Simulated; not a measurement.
Run report: C2H5AlGaN, molecular dynamics (part 1 of 3)

- system: C2H5AlGaN
- method: RKS r2SCAN-d3bjatm/6-31G*

The geometry comes from this level: PBE0-D4/def2-TZVP. Figures and captions count atoms from 1; the log counts them from 0 in places.

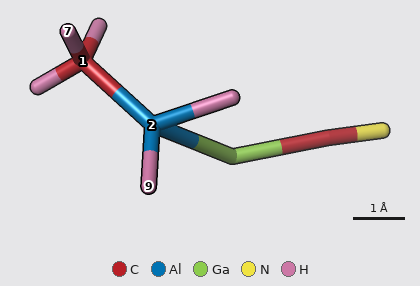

Fig. 1: The input geometry (stick view, seen at a tilt; atoms are numbered from 1 in the order of the input). Sticks mark near contacts. Bond lengths as drawn: Al–C 1.95 Å, Al–Ga 2.52 Å, Al–H 1.58 to 1.69 Å, C–Ga 1.99 Å, C–H 1.09 Å and C–N 1.16 Å.

### Summary

```csv
quantity,value
outcome,finished
mean temperature over the second half,172 K
trajectory,"50 steps, 25 fs"
ensemble,nvt_nose_hoover
temperature in the input,300 K
time step,0.5 fs
potential energy (last step),−62608.1774 eV
mean-field energy (last step),−62608.1190 eV
dispersion energy (last step),−0.0584 eV
SCF solution under orbital rotations (last step),stable
largest force (length of the vector) (last step),3.478 eV/Å
dipole moment (last step),3.74 D
hardware,"4 threads of Arm Neoverse V2, 23 GiB of memory available, shared host"
wall time,2.2 min (CPU time 8.3 min)
peak memory,0.2 GiB
```

### Notes

So short a trajectory is not equilibrated. The temperature stays far from the 300 K of the thermostat over the second half: the run isn't equilibrated.

### Input file
```yaml
crystal:
  periodic: [false, false, false]
  atoms:
    - {symbol: C, position_ang: [-1.787763, -0.771730, 0.722539]}
    - {symbol: Al, position_ang: [0.088791, -0.319571, 0.981005]}
    - {symbol: Ga, position_ang: [1.471007, -0.143225, -1.123212]}
    - {symbol: C, position_ang: [2.302482, 1.334566, -2.158697]}
    - {symbol: N, position_ang: [2.826611, 2.099328, -2.847507]}
    - {symbol: H, position_ang: [-1.937057, -1.854392, 0.739390]}
    - {symbol: H, position_ang: [-2.388658, -0.347431, 1.533151]}
    - {symbol: H, position_ang: [-2.184889, -0.388620, -0.219792]}
    - {symbol: H, position_ang: [1.076864, -0.763539, 2.133578]}
    - {symbol: H, position_ang: [0.615712, 1.103317, 0.242345]}
basis:
  gaussian: {orbitals: "6-31G*"}
hamiltonian: {xc: {name: r2SCAN}, dispersion: d3bjatm}
md: {timestep: 0.5 fs, n_steps: 50, ensemble: nvt_nose_hoover, temperature: 300, initial_velocities: maxwell_boltzmann, seed: 484}
```

Launched with:
```bash
dft run in.yaml --threads 4 --pin off --events-out ev --progress --plain --max-ram 10444MiB
```

### Output
```
Functional definition: r2SCAN
  name "r2SCAN"
  cite "Furness, Kaplan, Ning, Perdew & Sun, J. Phys. Chem. Lett. 11, 8208 (2020) doi:10.1021/acs.jpclett.0c02405"
  cite "Furness, Kaplan, Ning, Perdew & Sun, J. Phys. Chem. Lett. 11, 9248 (2020) doi:10.1021/acs.jpclett.0c03077"
  parent r2scan
  parameter k0 = 0.174
  parameter k1 = 0.065
  parameter a1 = 4.9479
  exchange = r2scan_x(k0 = k0, k1 = k1, a1 = a1)
  correlation = r2scan_c
1322 factors; their error is unknown
mean field evaluation 1: about -62598.8421 eV, gradient 6.4e1 eV
mean field evaluation 2: about -62540.4948 eV, gradient 1.5e2 eV
mean field evaluation 4: about -62607.4956 eV, gradient 2.0e1 eV
mean field evaluation 8: about -62608.3562 eV, gradient 8.5e-2 eV
mean field evaluation 16: about -62608.3104 eV, gradient 1.8e-4 eV
mean field -62608.31036662 eV, -2300.8129685364 hartree, gradient 2.2e-5 eV, S^2 0.000000; 0 other end points of the search recorded, 0 dependent functions left out
the calculation of the forces begins
reference -62608.31038250 eV, -2300.8129691197 hartree; 34, 34 occupied and 75, 75 virtual orbitals, 1322 factors
md step     0: t =     0.00 fs  T =   300.0 K  F+E_penalty+E_count = -62608.36930512 eV  E_kin = 0.310224 eV  conserved = -62608.05908112 eV  (30 SCF iters)
these checks for a lower state are left out or cut short: starts, cluster_reference, orbital_swaps, neighbouring_geometries, increment
1322 factors; their error is unknown
mean field -62608.29501929 eV, -2300.8124045322 hartree, gradient 1.9e-5 eV, S^2 0.000000; 0 other end points of the search recorded, 0 dependent functions left out
the calculation of the forces begins
reference -62608.29503517 eV, -2300.8124051158 hartree; 34, 34 occupied and 75, 75 virtual orbitals, 1322 factors
md step     1: t =     0.50 fs  T =   285.2 K  F+E_penalty+E_count = -62608.35384185 eV  E_kin = 0.294968 eV  conserved = -62608.05887390 eV  (33 SCF iters)
[... from here on the SCF iterations and repeated set-up lines of each step are left out, up to the last step ...]
md step     2: t =     1.00 fs  T =   265.1 K  F+E_penalty+E_count = -62608.33270347 eV  E_kin = 0.274155 eV  conserved = -62608.05854953 eV  (33 SCF iters)
md step     3: t =     1.50 fs  T =   244.5 K  F+E_penalty+E_count = -62608.31100394 eV  E_kin = 0.252801 eV  conserved = -62608.05820586 eV  (32 SCF iters)
md step     4: t =     2.00 fs  T =   228.4 K  F+E_penalty+E_count = -62608.29412944 eV  E_kin = 0.236180 eV  conserved = -62608.05795723 eV  (32 SCF iters)
md step     5: t =     2.50 fs  T =   220.6 K  F+E_penalty+E_count = -62608.28597181 eV  E_kin = 0.228098 eV  conserved = -62608.05788861 eV  (32 SCF iters)
md step     6: t =     3.00 fs  T =   222.1 K  F+E_penalty+E_count = -62608.28761851 eV  E_kin = 0.229624 eV  conserved = -62608.05801880 eV  (32 SCF iters)
md step     7: t =     3.50 fs  T =   230.9 K  F+E_penalty+E_count = -62608.29705705 eV  E_kin = 0.238800 eV  conserved = -62608.05829381 eV  (33 SCF iters)
md step     8: t =     4.00 fs  T =   243.1 K  F+E_penalty+E_count = -62608.30998746 eV  E_kin = 0.251425 eV  conserved = -62608.05861605 eV  (32 SCF iters)
md step     9: t =     4.50 fs  T =   253.9 K  F+E_penalty+E_count = -62608.32131969 eV  E_kin = 0.262506 eV  conserved = -62608.05888704 eV  (32 SCF iters)
md step    10: t =     5.00 fs  T =   258.9 K  F+E_penalty+E_count = -62608.32671338 eV  E_kin = 0.267770 eV  conserved = -62608.05903941 eV  (32 SCF iters)
md step    11: t =     5.50 fs  T =   256.0 K  F+E_penalty+E_count = -62608.32366158 eV  E_kin = 0.264734 eV  conserved = -62608.05904735 eV  (33 SCF iters)
md step    12: t =     6.00 fs  T =   244.8 K  F+E_penalty+E_count = -62608.31193308 eV  E_kin = 0.253157 eV  conserved = -62608.05892162 eV  (32 SCF iters)
md step    13: t =     6.50 fs  T =   227.2 K  F+E_penalty+E_count = -62608.29342964 eV  E_kin = 0.234902 eV  conserved = -62608.05869918 eV  (32 SCF iters)
md step    14: t =     7.00 fs  T =   206.3 K  F+E_penalty+E_count = -62608.27160569 eV  E_kin = 0.213369 eV  conserved = -62608.05843524 eV  (32 SCF iters)
md step    15: t =     7.50 fs  T =   186.3 K  F+E_penalty+E_count = -62608.25059007 eV  E_kin = 0.192623 eV  conserved = -62608.05819386 eV  (32 SCF iters)
md step    16: t =     8.00 fs  T =   170.6 K  F+E_penalty+E_count = -62608.23416425 eV  E_kin = 0.176384 eV  conserved = -62608.05803510 eV  (33 SCF iters)
md step    17: t =     8.50 fs  T =   161.6 K  F+E_penalty+E_count = -62608.22481177 eV  E_kin = 0.167099 eV  conserved = -62608.05799822 eV  (33 SCF iters)
md step    18: t =     9.00 fs  T =   159.9 K  F+E_penalty+E_count = -62608.22310772 eV  E_kin = 0.165340 eV  conserved = -62608.05808662 eV  (33 SCF iters)
md step    19: t =     9.50 fs  T =   164.2 K  F+E_penalty+E_count = -62608.22767111 eV  E_kin = 0.169762 eV  conserved = -62608.05826484 eV  (32 SCF iters)
md step    20: t =    10.00 fs  T =   171.8 K  F+E_penalty+E_count = -62608.23572148 eV  E_kin = 0.177650 eV  conserved = -62608.05847026 eV  (32 SCF iters)
md step    21: t =    10.50 fs  T =   179.7 K  F+E_penalty+E_count = -62608.24405640 eV  E_kin = 0.185868 eV  conserved = -62608.05863509 eV  (33 SCF iters)
md step    22: t =    11.00 fs  T =   185.6 K  F+E_penalty+E_count = -62608.25011203 eV  E_kin = 0.191905 eV  conserved = -62608.05870846 eV  (33 SCF iters)
md step    23: t =    11.50 fs  T =   188.2 K  F+E_penalty+E_count = -62608.25275030 eV  E_kin = 0.194636 eV  conserved = -62608.05867506 eV  (32 SCF iters)
md step    24: t =    12.00 fs  T =   188.1 K  F+E_penalty+E_count = -62608.25249344 eV  E_kin = 0.194555 eV  conserved = -62608.05856243 eV  (32 SCF iters)
md step    25: t =    12.50 fs  T =   187.0 K  F+E_penalty+E_count = -62608.25109447 eV  E_kin = 0.193354 eV  conserved = -62608.05843163 eV  (32 SCF iters)
md step    26: t =    13.00 fs  T =   186.6 K  F+E_penalty+E_count = -62608.25057920 eV  E_kin = 0.192985 eV  conserved = -62608.05835500 eV  (32 SCF iters)
md step    27: t =    13.50 fs  T =   188.2 K  F+E_penalty+E_count = -62608.25214720 eV  E_kin = 0.194604 eV  conserved = -62608.05837778 eV  (34 SCF iters)
md step    28: t =    14.00 fs  T =   191.4 K  F+E_penalty+E_count = -62608.25548094 eV  E_kin = 0.197901 eV  conserved = -62608.05849364 eV  (33 SCF iters)
md step    29: t =    14.50 fs  T =   194.6 K  F+E_penalty+E_count = -62608.25883746 eV  E_kin = 0.201188 eV  conserved = -62608.05864705 eV  (34 SCF iters)
md step    30: t =    15.00 fs  T =   195.5 K  F+E_penalty+E_count = -62608.25987995 eV  E_kin = 0.202201 eV  conserved = -62608.05876432 eV  (33 SCF iters)
md step    31: t =    15.50 fs  T =   192.6 K  F+E_penalty+E_count = -62608.25679935 eV  E_kin = 0.199187 eV  conserved = -62608.05878997 eV  (33 SCF iters)
md step    32: t =    16.00 fs  T =   185.4 K  F+E_penalty+E_count = -62608.24918000 eV  E_kin = 0.191742 eV  conserved = -62608.05870780 eV  (32 SCF iters)
md step    33: t =    16.50 fs  T =   175.1 K  F+E_penalty+E_count = -62608.23827634 eV  E_kin = 0.181098 eV  conserved = -62608.05854027 eV  (32 SCF iters)
md step    34: t =    17.00 fs  T =   164.2 K  F+E_penalty+E_count = -62608.22668230 eV  E_kin = 0.169798 eV  conserved = -62608.05833676 eV  (33 SCF iters)
md step    35: t =    17.50 fs  T =   155.7 K  F+E_penalty+E_count = -62608.21757579 eV  E_kin = 0.160961 eV  conserved = -62608.05815586 eV  (32 SCF iters)
md step    36: t =    18.00 fs  T =   152.2 K  F+E_penalty+E_count = -62608.21379161 eV  E_kin = 0.157370 eV  conserved = -62608.05805182 eV  (32 SCF iters)
md step    37: t =    18.50 fs  T =   155.3 K  F+E_penalty+E_count = -62608.21695235 eV  E_kin = 0.160614 eV  conserved = -62608.05806235 eV  (34 SCF iters)
md step    38: t =    19.00 fs  T =   164.9 K  F+E_penalty+E_count = -62608.22687054 eV  E_kin = 0.170499 eV  conserved = -62608.05819599 eV  (33 SCF iters)
md step    39: t =    19.50 fs  T =   178.8 K  F+E_penalty+E_count = -62608.24141247 eV  E_kin = 0.184924 eV  conserved = -62608.05842646 eV  (32 SCF iters)
md step    40: t =    20.00 fs  T =   193.7 K  F+E_penalty+E_count = -62608.25691341 eV  E_kin = 0.200280 eV  conserved = -62608.05869736 eV  (33 SCF iters)
md step    41: t =    20.50 fs  T =   205.3 K  F+E_penalty+E_count = -62608.26906908 eV  E_kin = 0.212335 eV  conserved = -62608.05893720 eV  (33 SCF iters)
md step    42: t =    21.00 fs  T =   210.2 K  F+E_penalty+E_count = -62608.27406693 eV  E_kin = 0.217339 eV  conserved = -62608.05907922 eV  (32 SCF iters)
md step    43: t =    21.50 fs  T =   206.1 K  F+E_penalty+E_count = -62608.26964825 eV  E_kin = 0.213073 eV  conserved = -62608.05907847 eV  (32 SCF iters)
md step    44: t =    22.00 fs  T =   193.0 K  F+E_penalty+E_count = -62608.25582390 eV  E_kin = 0.199553 eV  conserved = -62608.05892371 eV  (32 SCF iters)
md step    45: t =    22.50 fs  T =   173.3 K  F+E_penalty+E_count = -62608.23504231 eV  E_kin = 0.179190 eV  conserved = -62608.05864531 eV  (34 SCF iters)
md step    46: t =    23.00 fs  T =   151.1 K  F+E_penalty+E_count = -62608.21169002 eV  E_kin = 0.156295 eV  conserved = -62608.05831569 eV  (33 SCF iters)
md step    47: t =    23.50 fs  T =   131.5 K  F+E_penalty+E_count = -62608.19094277 eV  E_kin = 0.135947 eV  conserved = -62608.05803247 eV  (33 SCF iters)
md step    48: t =    24.00 fs  T =   118.5 K  F+E_penalty+E_count = -62608.17723504 eV  E_kin = 0.122491 eV  conserved = -62608.05788577 eV  (34 SCF iters)
md step    49: t =    24.50 fs  T =   114.3 K  F+E_penalty+E_count = -62608.17287045 eV  E_kin = 0.118197 eV  conserved = -62608.05791797 eV  (33 SCF iters)
these checks for a lower state are left out or cut short: starts, cluster_reference, orbital_swaps, neighbouring_geometries, increment
1322 factors; their error is unknown
mean field -62608.11898347 eV, -2300.8059353351 hartree, gradient 2.0e-5 eV, S^2 0.000000; 0 other end points of the search recorded, 0 dependent functions left out
the calculation of the forces begins
reference -62608.11899956 eV, -2300.8059359265 hartree; 34, 34 occupied and 75, 75 virtual orbitals, 1322 factors
1322 factors; their error is unknown
mean field evaluation 416: about -62598.5369 eV, gradient 6.4e1 eV
mean field -62608.11898347 eV, -2300.8059353351 hartree, gradient 2.1e-5 eV, S^2 0.000000; 1 other end points of the search recorded, 0 dependent functions left out
the calculation of the forces begins
reference -62608.11899956 eV, -2300.8059359265 hartree; 34, 34 occupied and 75, 75 virtual orbitals, 1322 factors
md step    50: t =    25.00 fs  T =   118.6 K  F+E_penalty+E_count = -62608.17736476 eV  E_kin = 0.122610 eV  conserved = -62608.05810474 eV  (31 SCF iters)
```

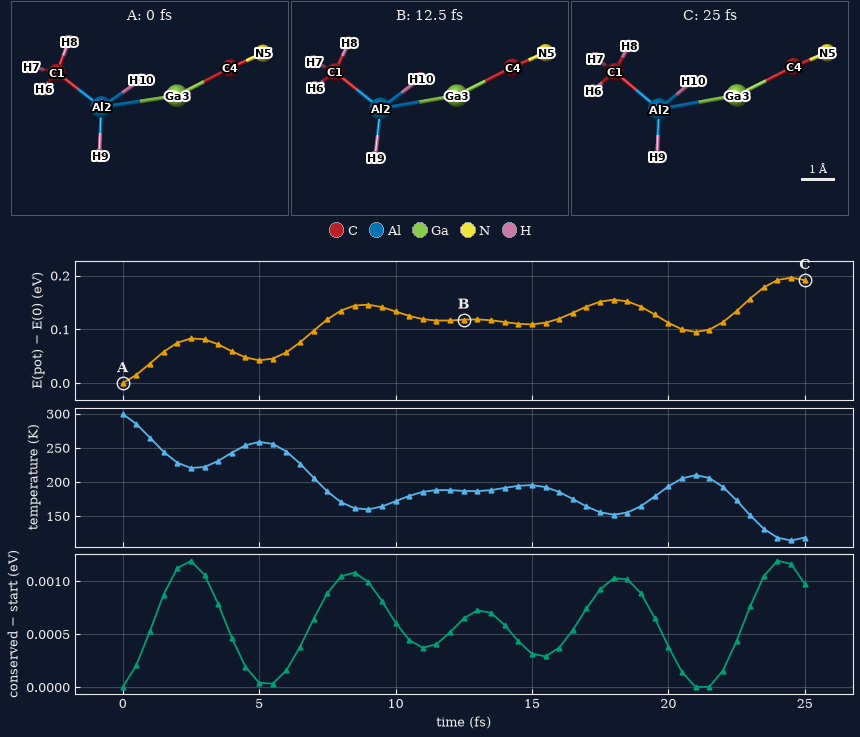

Fig. 2: Frames of the molecular dynamics (ball-and-stick, seen at a tilt) above the curves, on which the letters mark them. The trajectory kept here has 51 frames over 25 fs. The temperature starts at 300 K, ranges from 114 to 300 K and averages 172 K over the second half. The potential energy ends 0.192 eV above its first value. The conserved quantity stays within 0.0012 eV. After an unweighted best fit of the last frame on the first, the root-mean-square displacement is 0.21 Å.

```
Total energy: -62608.17738085 eV, -2300.8080813995 hartree
Atom 0 at    -1.856261    -0.784588     0.739641 Å, force     0.880906    -1.601366     0.102733 eV/Å
Atom 1 at     0.066242    -0.394146     1.044147 Å, force    -0.236601     0.337023     0.025016 eV/Å
Atom 2 at     1.471914    -0.120796    -1.117339 Å, force     0.108999     0.369645    -0.143613 eV/Å
Atom 3 at     2.338736     1.305314    -2.309034 Å, force     1.366545     2.160669    -1.177345 eV/Å
Atom 4 at     2.918898     2.169428    -2.914473 Å, force    -1.679063    -2.548202     1.668749 eV/Å
Atom 5 at    -2.119832    -1.822606     1.067355 Å, force     0.159688     0.618561    -0.238351 eV/Å
Atom 6 at    -2.445657    -0.117548     1.332016 Å, force    -0.556642     0.719111     0.488687 eV/Å
Atom 7 at    -2.146542    -0.691042    -0.302149 Å, force    -0.135810     0.111677    -0.304095 eV/Å
Atom 8 at     1.063105    -0.780587     2.230060 Å, force    -0.075249    -0.201530    -0.117895 eV/Å
Atom 9 at     0.473537     1.133570     0.523139 Å, force     0.167227     0.034410    -0.303888 eV/Å
Dipole moment:    -0.440090    -0.587740     0.261723 e Å
```

### Trajectory as extended XYZ (Å, eV, eV/Å), 45 of the 51 frames kept, from step=0 to step=50
```
10
Properties=species:S:1:pos:R:3:forces:R:3 step=0 time_fs=0.0 energy=-62608.36931 temperature=300.0
C    -1.7878   -0.7717    0.7225    0.0675   0.0206   0.0143
Al    0.0888   -0.3196    0.9810    0.0836   0.0000  -0.0751
Ga    1.4710   -0.1432   -1.1232    0.0574  -0.0058  -0.0690
C     2.3025    1.3346   -2.1587   -0.9071  -1.3410   1.1824
N     2.8266    2.0993   -2.8475    0.8718   1.2871  -1.1413
H    -1.9371   -1.8544    0.7394   -0.0467  -0.1282  -0.0004
H    -2.3887   -0.3474    1.5332   -0.1045   0.0388   0.0881
H    -2.1849   -0.3886   -0.2198   -0.0759   0.0362  -0.1084
H     1.0769   -0.7635    2.1336    0.0608  -0.0169   0.0750
H     0.6157    1.1033    0.2423   -0.0069   0.1091   0.0345
10
Properties=species:S:1:pos:R:3:forces:R:3 step=1 time_fs=0.5 energy=-62608.35384 temperature=285.2
C    -1.7911   -0.7723    0.7228    0.3045  -0.3896  -0.0806
Al    0.0894   -0.3206    0.9828   -0.0020  -0.0449  -0.1216
Ga    1.4708   -0.1428   -1.1228    0.0971   0.0089  -0.1206
C     2.3051    1.3361   -2.1644   -1.2003  -1.7625   1.5591
N     2.8279    2.1000   -2.8479    1.1320   1.6663  -1.4773
H    -1.9512   -1.8613    0.7470    0.0249   0.1268  -0.0167
H    -2.3838   -0.3456    1.5251   -0.2972   0.1863   0.3241
H    -2.1806   -0.3941   -0.2198   -0.1409   0.0853  -0.2295
H     1.0703   -0.7691    2.1356    0.0952  -0.0129   0.1017
H     0.6158    1.0969    0.2341   -0.0134   0.1364   0.0613
10
Properties=species:S:1:pos:R:3:forces:R:3 step=2 time_fs=1.0 energy=-62608.33270 temperature=265.1
C    -1.7944   -0.7730    0.7231    0.5152  -0.7644  -0.1725
Al    0.0901   -0.3216    0.9847   -0.0827  -0.0877  -0.1653
Ga    1.4706   -0.1424   -1.1224    0.1335   0.0180  -0.1680
C     2.3075    1.3373   -2.1698   -1.4379  -2.1025   1.8605
N     2.8293    2.1010   -2.8485    1.3401   1.9699  -1.7420
H    -1.9654   -1.8679    0.7545    0.0955   0.3616  -0.0346
H    -2.3797   -0.3433    1.5177   -0.4734   0.3258   0.5388
H    -2.1767   -0.3995   -0.2203   -0.1962   0.1255  -0.3310
H     1.0639   -0.7746    2.1379    0.1265  -0.0081   0.1251
H     0.6159    1.0908    0.2259   -0.0207   0.1619   0.0889
```
